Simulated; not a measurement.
# The ZnS/ZnSe superlattice along [001]: levels across the interface, part 2 of 3

Wanted: how the levels line up in the ZnS/ZnSe superlattice along [001].

DFT, LDA, plane-wave PAW, default files, scalar-relativistic.

So far: The starting structure; Relaxation.

### 3. Layer-resolved bands, DOS and potential

The main run: states along the in-plane path, weighed by the side they lie on, with the projected DOS and the planar potential.

Contents of input.yaml:

```yaml
crystal:
  lattice:
    - [3.8212050455, 0.0, 0.0]
    - [0.0, 3.8212050455, 0.0]
    - [0.0, 0.0, 21.8455237661]
  atoms:
    - { symbol: Zn, position: [0.0, 0.0, 0.0014173797] }
    - { symbol: S, position: [0.5, 0.0, 0.0604987426] }
    - { symbol: Zn, position: [0.5, 0.5, 0.1196796387] }
    - { symbol: S, position: [0.0, 0.5, 0.1787430455] }
    - { symbol: Zn, position: [0.0, 0.0, 0.2378194544] }
    - { symbol: S, position: [0.5, 0.0, 0.2968958633] }
    - { symbol: Zn, position: [0.5, 0.5, 0.35595927] }
    - { symbol: S, position: [0.0, 0.5, 0.4151401661] }
    - { symbol: Zn, position: [0.0, 0.0, 0.4742215291] }
    - { symbol: Se, position: [0.5, 0.0, 0.540195327] }
    - { symbol: Zn, position: [0.5, 0.5, 0.605987934] }
    - { symbol: Se, position: [0.0, 0.5, 0.6719079344] }
    - { symbol: Zn, position: [0.0, 0.0, 0.7378194544] }
    - { symbol: Se, position: [0.5, 0.0, 0.8037309744] }
    - { symbol: Zn, position: [0.5, 0.5, 0.8696509748] }
    - { symbol: Se, position: [0.0, 0.5, 0.9354435818] }
kpoints:
  mp_grid: { grid: [6, 6, 2] }
scf:
  occupations: { method: fermi_dirac, width: 0.02 }
  n_extra_bands: 17
hamiltonian:
  xc: lda
  pseudopotentials: { kind: paw }
output:
  forces: true
  stress: true
  write_potential: true
  volumetric_format: []
  dos:
    projected: true
    de: 0.05
    e_range: [-30, 12]
    nscf_kmesh: { grid: [10, 10, 2] }
    method: { smearing: { sigma: 0.1, scheme: gaussian } }
  eigenstates:
    kpoints:
      - [0.5, 0.5, 0.0]
      - [0.46428571, 0.46428571, 0.0]
      - [0.42857143, 0.42857143, 0.0]
      - [0.39285714, 0.39285714, 0.0]
      - [0.35714286, 0.35714286, 0.0]
      - [0.32142857, 0.32142857, 0.0]
      # [... 26 more points ...]
      - [0.5, 0.4, 0.0]
      - [0.5, 0.45, 0.0]
    e_range: [-8.0, 6.0]
    unfold:
      supercell_matrix: [[1, 0, 0], [0, 1, 0], [0, 0, 1]]
      layers: { axis: 3, edges: [0.11836, 0.29782, 0.61227, 0.79782] }
```

The run is started by

```sh
$ dft run input.yaml --threads 3 --pin off --max-ram 8192MiB --backend cpu --events-out ev --progress --plain --runs-dir out
```

Numbers of over 12 decimals in the logs are rounded to 6 here.

The program printed:

```text
[...]
Crystal: 16 atoms, lattice volume = 318.980 Å³
Basis set: ecut = 420 eV, 6233 PW (Γ)
Bands: 109, of which v1, the nominal top of the filled ones, is band 92 counted from 1 (91 counted from 0)
Symmetry: 8 space group operations
[...]
k-points: 20 of 72
[...]
SCF iter   1: F=—  HF=-50993.049099 eV  |F-HF|=—  |Δ(HF+E_count)|=         —  Δρ=6.35e-3  dr2=1.03e-1  ethr=1.77e-3  ⟨swp⟩=6.0  Hψ=8792  notcnv=0  defer=29
[...]
SCF iter   9: F=-50993.013892 eV  HF=-50993.013892 eV  |F-HF|=7.02e-9  |Δ(HF+E_count)|=   2.25e-8  Δρ=2.50e-6  dr2=1.69e-8  ethr=5.43e-11  ⟨swp⟩=16.3  Hψ=17823  notcnv=0
SCF 1 converged in 9 iterations: F = -50993.013892 eV  dr2 = 1.69e-8
[...]
NSCF: frozen V_eff on 42 k-points
[...]
SCF converged after 9 iterations
Free energy (F): -50993.013892 eV
[...]
Internal energy: -50993.013892 eV  (E = F + TS)
E sigma→0 (E₀):  -50993.013892 eV
Fermi energy:    7.816403 eV
[...]
--- Forces (eV/Å), atoms counted from 1 ---
  atom   1  Zn     0.00000000     0.00000000    -0.00012681
  atom   2  S      0.00000000     0.00000000    -0.00082219
  atom   3  Zn     0.00000000     0.00000000     0.00011765
  atom   4  S     -0.00000000     0.00000000    -0.00025767
  atom   5  Zn     0.00000000     0.00000000     0.00000000
  atom   6  S      0.00000000     0.00000000     0.00025767
  atom   7  Zn    -0.00000000     0.00000000    -0.00011765
  atom   8  S     -0.00000000     0.00000000     0.00082219
  atom   9  Zn     0.00000000     0.00000000     0.00012681
  atom  10  Se     0.00000000     0.00000000     0.00113295
  atom  11  Zn     0.00000000     0.00000000     0.00002042
  atom  12  Se    -0.00000000     0.00000000     0.00027443
  atom  13  Zn     0.00000000     0.00000000     0.00000000
  atom  14  Se     0.00000000     0.00000000    -0.00027443
  atom  15  Zn    -0.00000000     0.00000000    -0.00002042
  atom  16  Se     0.00000000     0.00000000    -0.00113295
  max |Σ_I F_I| component: 1.46e-27 eV/Å
--- Stress (GPa, compression-positive) ---
        0.572530       0.000000       0.000000
        0.000000       0.572530       0.000000
        0.000000       0.000000      -0.006237
  P = ⅓ Tr σ = 0.3796 GPa (3.796 kbar)
--- Band table (eV; the first three rows and the last of 20) ---
  k-point 0: bands = [... 88 lower, 6.5345, 6.8316, 7.0493, 7.0493, 8.5629, 9.6836, 9.9362, 9.9371, ... 13 higher]
  k-point 1: bands = [... 88 lower, 6.6605, 6.6605, 7.0223, 7.0223, 8.9844, 9.1202, 9.7094, 9.9273, ... 13 higher]
  k-point 2: bands = [... 88 lower, 6.5045, 6.5364, 6.5400, 6.9891, 9.6767, 9.9528, 9.9916, 10.1629, ... 13 higher]
  k-point 19: bands = [... 88 lower, 4.3455, 4.3633, 4.4727, 4.4727, 9.8949, 9.8949, 10.0538, 10.0538, ... 13 higher]
```

Wall time 2.2 min (3 threads of Intel Xeon at 2.80GHz (Skylake/Cascade Lake), shared host); peak memory 1.5 GiB.

This step gave:

```
free energy                                    : -50993.0139 eV
Fermi energy                                   : 7.816 eV
pressure                                       : 0.3796 GPa
gap on the k-mesh                              : 1.514 eV
zero of energy                                 : valence-band maximum
share of occupied states in no projected shell : 0.0113 of the occupied states in the window
```

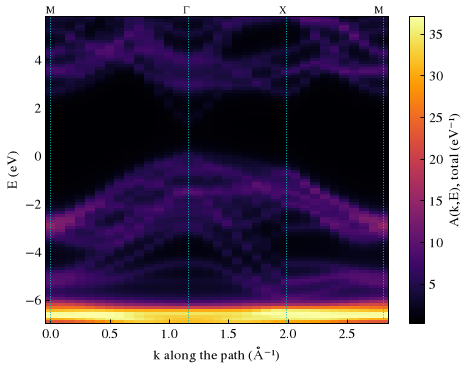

A(k,E), total over k along the path and E. Zero: valence-band maximum.

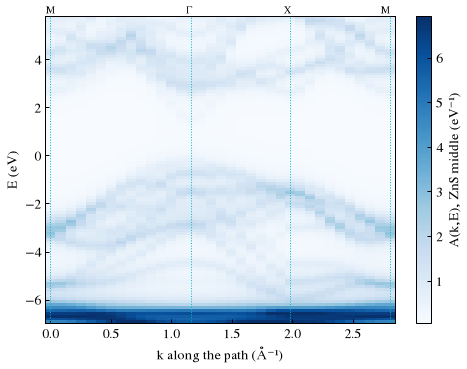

A(k,E), ZnS middle over k along the path and E. Zero: valence-band maximum.

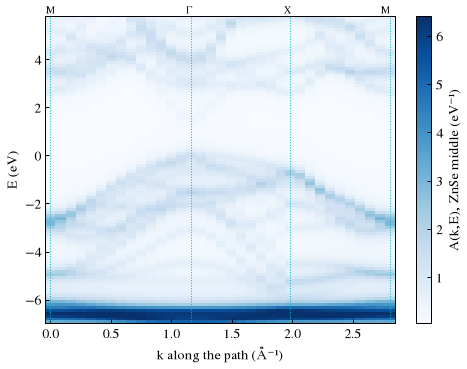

A(k,E), ZnSe middle over k along the path and E. Zero: valence-band maximum.

Peaks of A(k,E) at the labelled points: for each region the eleven nearest the zero at most, each over 6 % of that point's highest, less those above the energy where the solved bands run out; weight and spread sum the levels within three half widths or 0.3 eV, so near peaks share levels. Peaks of the spectral function, the first 40 of 86 rows:

```tsv
point	weight on	E (eV)	A (1/eV)	weight near the peak	rms spread of levels (eV)
M	total	-6.63	37.74	40	0.263
M	total	-5.31	9.502	8	0.184
M	total	-2.93	14.83	16	0.257
M	total	2.67	3.902	2	0
M	total	3.61	8.314	6	0.125
M	total	4.27	7.181	4	0.032
M	total	5.21	4.104	4	0.248
M	total	5.69	3.874	4	0.248
M	ZnS middle	-6.67	7.109	7.701	0.282
M	ZnS middle	-5.37	2.768	1.525	0.036
M	ZnS middle	-3.25	2.833	2.685	0.178
M	ZnS middle	-3.03	2.722	3.035	0.24
M	ZnS middle	2.67	0.58	0.29	0
M	ZnS middle	3.63	1.554	1.017	0.111
M	ZnS middle	4.29	1.488	0.837	0.025
M	ZnS middle	5.21	0.797	0.831	0.247
M	ZnS middle	5.69	0.854	0.831	0.247
M	ZnSe middle	-6.59	6.427	6.579	0.235
M	ZnSe middle	-4.95	2.405	1.379	0.019
M	ZnSe middle	-2.81	3.013	2.816	0.192
M	ZnSe middle	2.67	0.828	0.431	0
M	ZnSe middle	3.59	1.491	1.193	0.135
M	ZnSe middle	4.29	1.11	0.6	0.031
M	ZnSe middle	5.21	0.721	0.65	0.246
M	ZnSe middle	5.69	0.583	0.65	0.246
Γ	total	-4.49	4.044	2	0.013
Γ	total	-2.87	5.803	6	0.275
Γ	total	-2.41	5.554	6	0.316
Γ	total	-2.07	5.671	7	0.373
Γ	total	-1.49	9.792	8	0.257
Γ	total	-0.57	6.245	7	0.296
Γ	total	-0.05	5.104	5	0.231
Γ	total	1.51	2.107	1	0
Γ	total	2.93	6.931	6	0.224
Γ	total	3.91	6.881	7	0.271
Γ	total	5.05	3.856	2	0.018
Γ	ZnS middle	-5.25	0.497	0.13	0
Γ	ZnS middle	-4.49	0.815	0.41	0.011
Γ	ZnS middle	-2.85	1.965	1.629	0.213
Γ	ZnS middle	-2.07	0.877	1.144	0.384
```

The DOS has structure finer than the step of the table below, so its rows give means over 1 eV, whole bins alone (the curve runs from -15.6 to 5.45 eV). Peaks (eV: height): total -12.7: 26.0, -6.9: 109, -6.6: 123; Zn 3d -6.6: 120; S 3p -7.0: 7.14, -2.7: 6.32, -2.2: 6.60, -1.6: 6.14; Se 4p -6.9: 5.41, -2.1: 6.01, -1.5: 6.18, -1.1: 6.08; Se 4s -12.7: 12.0.

* holds the states left over by the projection beside any projected weight of its own. The DOS by E, zero at the valence-band maximum; means over each step; 7 of 8 lines; values in states/eV/cell:

```tsv
E (eV)	total	Zn 3d	S 3p	Se 4p	Se 4s	S 3s	Zn 4s
-15	0	0	0	0	0	0	0
-14	0.815	0.00516	0.00268	0.00253	0.255	0.295	0.252
-13	13.7	0.534	0.0411	0.0469	6.00	5.61	1.43
-12	1.48	0.0841	0.00115	0.00128	0.602	0.754	0.0266
-11	0	0	0	0	0	0	0
-10	0	0	0	0	0	0	0
-9	0	0	0	0	0	0	0
-8	0	0	0	0	0	0	0
-7	58.0	53.1	2.47	1.77	0.0119	0.0191	0.591
-6	23.2	21.2	0.708	0.430	0.137	0.157	0.481
-5	9.51	1.56	2.55	2.70	0.167	0.215	2.22
-4	4.24	0.678	1.57	1.09	0.147	0.150	0.494
-3	10.5	0.929	4.90	3.74	0.103	0.108	0.366
-2	12.9	0.976	5.62	5.48	0.0642	0.0580	0.214
-1	8.44	0.645	2.77	4.60	0.0257	0.0179	0.0703
0	1.11	0.0874	0.196	0.794	0.00165	0.00146	0.00416
1	0.00449	0	0	0	7.8e-4	8.2e-4	0.00285
2	0.170	8.8e-4	0.0119	0.0156	0.0194	0.0226	0.0909
3	4.69	0.0192	0.316	0.368	0.153	0.192	1.55
4	11.1	0.0428	0.938	1.00	0.188	0.232	3.46
```

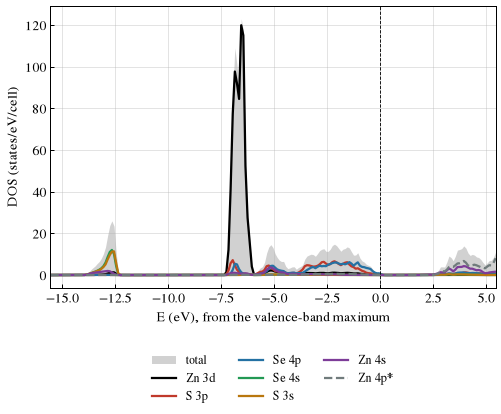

DOS, plotted against E.

Sums over each group's atoms; a table of it gives point samples, which can step over narrow peaks. DOS of the group against E, zero at the valence-band maximum; 7 of 14 lines; values in states/eV:

```tsv
E (eV)	other atoms: Zn 3d	other atoms: S 3p	other atoms: Se 4p	ZnSe middle: Zn 3d	ZnS middle: Zn 3d	ZnS middle: S 3p	ZnSe middle: Se 4p
-8	0	0	0	0	0	0	0
-6	3.64	0.173	0.109	0.737	0.511	0.0623	0.0312
-4	0.477	0.753	0.699	0.0778	0.0832	0.223	0.265
-2	0.749	4.23	4.24	0.0999	0.145	1.40	1.40
0	0.0344	0.0510	0.350	0.0137	9.4e-4	0.00938	0.159
2	7.0e-4	0.00810	0.0105	1.4e-4	9.3e-5	0.00243	0.00383
4	0.0363	0.846	0.819	0.00517	0.00648	0.270	0.269
```

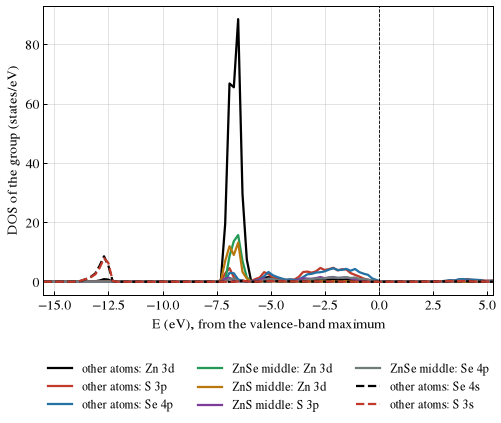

DOS of the group against E.

This run's widths, added to any smearing of the DOS itself: Gaussian 0.1 eV, Lorentzian 0.05 eV. Intensity against binding energy, zero at the valence-band maximum; values in % of the maximum within 13 eV:

```tsv
binding energy (eV)	21.2 eV	150 eV	1486.7 eV	5414.7 eV
0	5.20	0.115	0.551	0.886
2	66.6	2.19	6.63	9.87
4	12.3	0.953	2.28	4.31
6	5.19	4.68	5.02	2.96
8	0.437	0.345	0.363	0.185
10	0.0861	0.0542	0.0742	0.0965
12	-	0.0681	0.330	1.09
14	-	0.0435	0.252	0.864
```

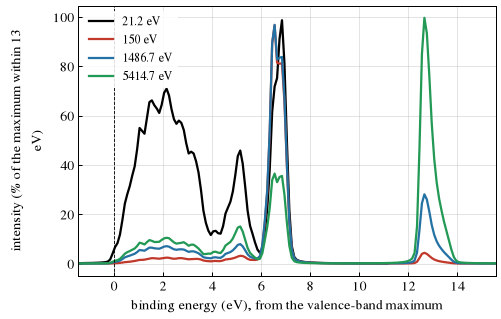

Intensity against binding energy.

Maxima picked by a test of local sharpness, so broad peaks and shoulders can be missing; peaks within 0.45 eV of a curve's cut are left out. Valence peaks, by row:

```tsv
photon energy (eV)	binding energy (eV)	height (% of the maximum within 13 eV)	main shell	its share (%)
21.2	6.83	100	Zn 3d	47.6
21.2	5.13	46.32	Se 4p	67.14
21.2	4.13	13.5	Se 4p	64.31
21.2	3.18	45.57	Se 4p	61.57
21.2	2.68	58.22	Se 4p	56.32
21.2	2.18	70.91	Se 4p	62.68
21.2	1.53	66.57	Se 4p	64.41
21.2	1.08	56.19	Se 4p	76.31
150	12.63	4.399	S 3s	45.97
150	6.83	83.01	Zn 3d	98.85
150	6.53	100	Zn 3d	99.73
1487	12.63	28.09	Se 4s	49.71
1487	6.83	85.75	Zn 3d	94.32
1487	6.53	100	Zn 3d	98.29
1487	5.13	7.98	Se 4p	37.37
1487	2.18	7.068	Se 4p	60.3
1487	1.48	6.528	Se 4p	65.05
1487	1.08	5.635	Se 4p	72.95
5415	12.68	100	Se 4s	64.57
5415	6.83	36.48	Zn 3d	75.23
5415	6.53	37.38	Zn 3d	89.22
5415	5.13	15.28	Zn 4s	44.59
5415	4.13	4.901	Se 4p	31.09
5415	3.18	7.788	Se 4p	63.23
5415	2.88	8.676	Se 4p	65.64
5415	2.18	10.5	Se 4p	74.26
5415	1.48	9.559	Se 4p	81.31
5415	1.08	8.653	Se 4p	86.96
```

The planar mean, electrostatic potential oscillates, so the rows of the table below give means over windows of 2 Å about each position, cut where the curve ends. Its maxima inside the range that stand out by 2 % of the span (Å: eV): 0.6: -2.59, 2.0: -2.57, 3.2: -2.60, 4.7: -2.59, 5.7: -2.63, 7.3: -2.62, 8.3: -2.58, 9.8: -2.61, 11.8: -1.28, 14.7: -1.29, 17.6: -1.29, 20.4: -1.28. Its minima: 1.3: -3.41, 2.6: -3.58, 3.9: -3.41, 5.2: -3.57, 6.6: -3.40, 7.7: -3.56, 9.0: -3.41, 10.3: -3.54, 13.3: -3.48, 16.2: -3.46, 18.9: -3.45.

From the valence-band maximum. Planar mean, electrostatic potential against z; means over each step:

```tsv
z (Å)	planar mean, electrostatic potential (eV)
0	-3.00
2	-3.14
4	-3.00
6	-3.14
8	-3.03
10	-2.98
12	-1.71
14	-2.10
16	-2.38
18	-1.89
20	-1.88
```

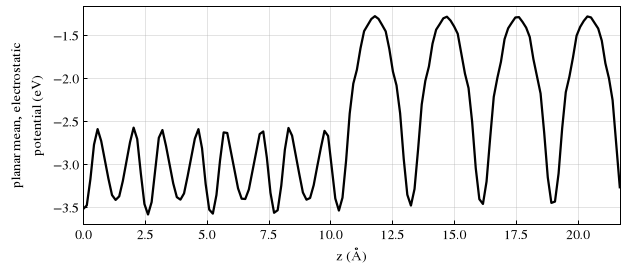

Planar mean, electrostatic potential, plotted against z.

The intensity has structure finer than the step of the table below, so its rows give means over 2 eV, whole bins alone (the curve runs from -15.6 to 1.45 eV). Peaks (eV: height): Zn L-alpha -6.7: 100.0; S K-beta -2.3: 100.0; S K-beta, E along x -2.3: 101; S K-beta, E along y -2.3: 101; S K-beta, E along z -2.3: 98.2.

Shapes are the site's partial DOS without matrix elements, which overweights lines from ligand s bands. Intensity against emission energy less the core level's binding energy, zero at the valence-band maximum; means over each step; 7 of 11 lines; values in % of the unpolarised maximum:

```tsv
emission energy less the core level's binding energy (eV)	Zn L-alpha	S K-beta	S K-beta, E along x	S K-beta, E along y	S K-beta, E along z	S L2,3	Se K-beta valence
-14	0.588	0.626	0.624	0.624	0.629	19.4	2.53
-12	1.13	0.907	0.908	0.908	0.904	38.2	3.87
-10	1.95	1.49	1.52	1.52	1.44	0.167	6.93
-8	24.4	13.1	13.6	13.6	12.2	0.127	19.1
-6	55.4	35.9	36.7	36.7	34.2	2.37	42.8
-4	5.40	53.3	53.2	53.2	53.5	2.78	67.7
-2	2.79	88.8	88.5	88.5	89.4	1.04	95.1
0	0.978	19.6	18.3	18.3	22.2	0.0867	52.5
```

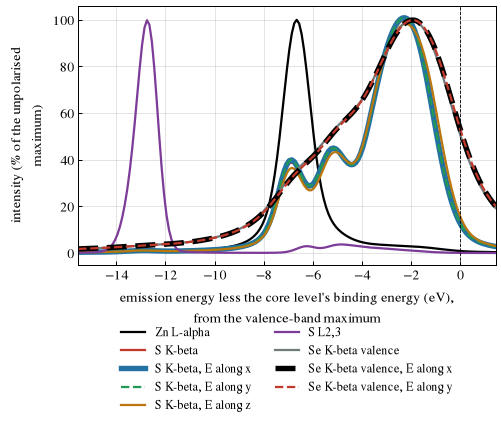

Intensity against emission energy less the core level's binding energy.

Window up to 5.4 eV. Shell moments, by row:

```tsv
element	shell	occupied states an atom	centre of occupied part (eV)	rms width of occupied part (eV)	centre up to the window's top (eV)	rms width up to the window's top (eV)
Zn	4s	0.7686	-7.191	3.834	-1.377	6.206
Zn	3d	9.974	-6.498	1.073	-6.487	1.126
S	3s	1.847	-12	2.544	-11.01	4.541
S	3p	5.208	-3.355	1.913	-2.74	2.764
Se	4s	1.878	-12.09	2.468	-11.3	4.194
Se	4p	5.16	-2.913	1.921	-2.321	2.686
Zn	4p*	0.204	-2.711	1.558	3.425	2.427
```

Broadened DOS, unweighted empty DOS against E, zero at the valence-band maximum; read off at these points:

```tsv
E (eV)	broadened DOS, unweighted empty DOS (states/eV/cell)
0.5	0
1.0	0.00146
1.5	0.0242
2.0	0.167
2.5	0.987
3.0	4.70
3.5	9.32
4.0	11.8
4.5	8.89
```

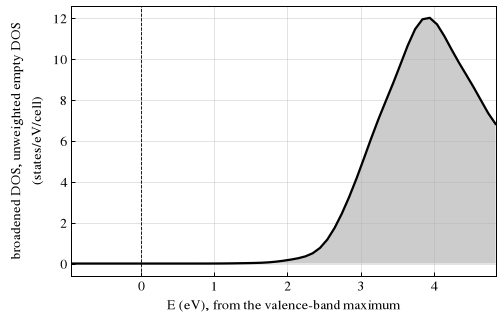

Broadened DOS, unweighted empty DOS, plotted against E.

The spectra weight each projected shell by its atomic cross section (Dirac–Hartree–Slater) and angular factor, for linear light with the analyser at 0° from the polarisation. Broadening, on top of any smearing of the DOS itself: a Gaussian of 0.1 eV and a Lorentzian of 0.05 eV plus 0 times the binding energy (full widths), Fermi edge at 300 K. Curves are cut 10 eV under the photon energy, above any shell that the free atom's threshold puts out of reach, or at the lower edge of the window: 11.2 eV at 21.2 eV, 15.6 eV at 150 eV, 15.6 eV at 1486.7 eV and 15.6 eV at 5414.7 eV. A star in tables and legends marks shells that hold the states left over by the projection (1.1 % of the filled ones), a stand-in for orbitals that the files don't project on. Dipole terms alone, which is rough above 3 keV; no background, satellites or final-state effects.

Share of each shell in the spectrum's area (%), by photon energy:

```tsv
shell	21.2 eV	150 eV	1486.7 eV	5414.7 eV
Zn 4s	0.1	0.4	2.6	9.2
Zn 3d	14.7	91.0	63.2	17.8
S 3s	0.0	1.8	7.8	17.4
S 3p	29.7	4.7	4.0	2.1
Se 4s	0.0	1.1	8.8	33.0
Se 4p	55.3	1.1	13.4	20.3
```

Cross sections used, in Mb an electron:

```tsv
shell	21.2 eV	150 eV	1486.7 eV	5414.7 eV
Zn 4s	0.018	0.016	4.0e-4	2.8e-5
Zn 3d	0.39	0.51	0.0011	8.0e-6
S 3s	-	0.067	9.8e-4	4.3e-5
S 3p	1.1	0.071	2.5e-4	3.5e-6
Se 4s	-	0.040	0.0011	8.1e-5
Se 4p	2.0	0.021	6.9e-4	2.4e-5
```

Regions along c: ZnS middle from 2.6 to 6.5 Å, ZnSe middle from 13.4 to 17.4 Å.

The largest force component on a free atom is 0.001 eV/Å, so the atoms are at rest for these settings too.

(Part 2 of 3 ends here.)

[Logs are printed without paths, hosts, clocks, repeated set-up lines and the standing remarks that a program may print on its own settings, such as how far it seeks lower states.]

[Hosts, paths, dates, database ids (printed as entryN), source tags and the programs' standing remarks are cut or masked in the printed files.]

[Maps of the electrostatic potential energy from the program leave out the sawtooth potential of an applied field or a dipole correction, so their vacuum need not be flat; work functions include it.]
